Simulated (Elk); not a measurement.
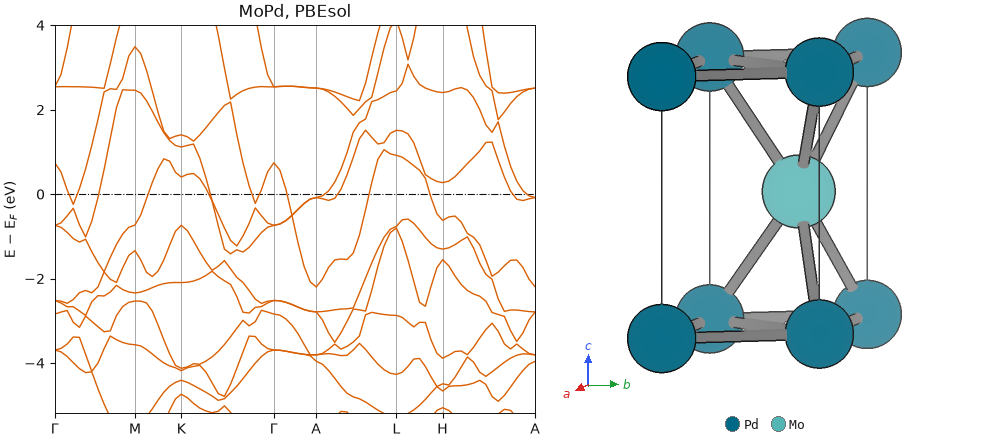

Band structure, beside the structure. Energies are counted from the Fermi level. The path runs straight from each named point to the next.

System: MoPd, space group P-6m2, 2 atoms in the cell, volume scaled by a factor 0.9.

```xyz
2
Lattice="2.6975 0.0000 0.0000 -1.3487 2.3361 0.0000 0.0000 0.0000 4.4088" Properties=species:S:1:pos:R:3 pbc="T T T"
Pd    0.0000    1.5574    0.0000
Mo    1.3487    0.7787    2.2044
```

Method: PBEsol, all-electron APW+lo, no spin polarisation, no spin-orbit coupling, 11×11×6 k mesh, Fermi-Dirac smearing of 0.05 eV (Elk 11.2.3 (patched build)).

Does this material conduct, going by its bands?

A metal: bands cross the Fermi level along this path.

Which levels at A lie nearest to the Fermi level?

At A the nearest levels lie 0.08 eV below and 2.51 eV above the Fermi level.

The k mesh is thin for a metal, so its Fermi level is uncertain. The cell comes from a database of computed structures, and whether it is the stable form of this composition wasn't checked. Bands are joined in order of energy, so crossings between the computed points show as kinks or gaps.

Cost: the PBEsol band structure behind this (2 atoms in its input) needed 74 s of wall time on 2 threads of Arm Neoverse V1. Command: `OMP_NUM_THREADS=2 elk`. The host was shared with other jobs, which can slow a run.
